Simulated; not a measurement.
# SnO₂: Seebeck coefficient of electrons by PBEsol and r²SCAN

SnO₂ (space group I4₁/amd, No. 141); a = 4.011 Å and c = 10.244 Å. The same cell, computed in the unnamed code with PBEsol and r²SCAN; rigid bands, constant relaxation time.

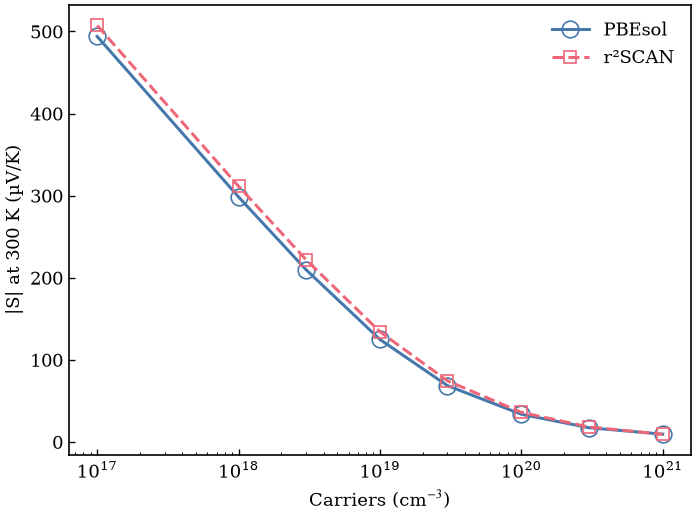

| functional | gap (eV) | |S| at 10²⁰ cm⁻³ (µV/K) |
| --- | --- | --- |
| PBEsol | 1.54 | 34 |
| r²SCAN | 2.26 | 36 |

At 10²⁰ cm⁻³ the functionals agree on |S| of electrons to within 3 µV/K. The runs have no spin–orbit coupling. SnO₂ normally takes another structure (P4₂/mnm).

Measured cost of this study's runs, whether or not they are used above (unnamed code, SnO2, 6 atoms, cutoff 600 eV), all on 4 threads of Arm Neoverse V1, shared host:

| run | level | k-mesh | dense mesh | runs | wall time |
| --- | --- | --- | --- | --- | --- |
| SCF | PBEsol | 6×6×6 | – | 1 | 2.7 s |
| cell relaxation | PBEsol | 8×8×8 | – | 2 | 18 to 28 s each |
| SCF, dense-mesh levels and bands, from a saved state | PBEsol | 8×8×8 | 12×12×12 | 1 | 15 s |
| SCF and states at listed k-points, from a saved state | PBEsol | 8×8×8 | – | 3 | 5.2 to 13 s each |
| SCF | r2SCAN | 8×8×8 | – | 1 | 11 s |
| SCF, dense-mesh levels and bands, from a saved state | r2SCAN | 8×8×8 | 12×12×12 | 1 | 21 s |
| SCF and states at listed k-points, from a saved state | r2SCAN | 8×8×8 | – | 1 | 19 s |

Each time is that of one step. Some steps read the files of earlier runs, which need not all be listed here.
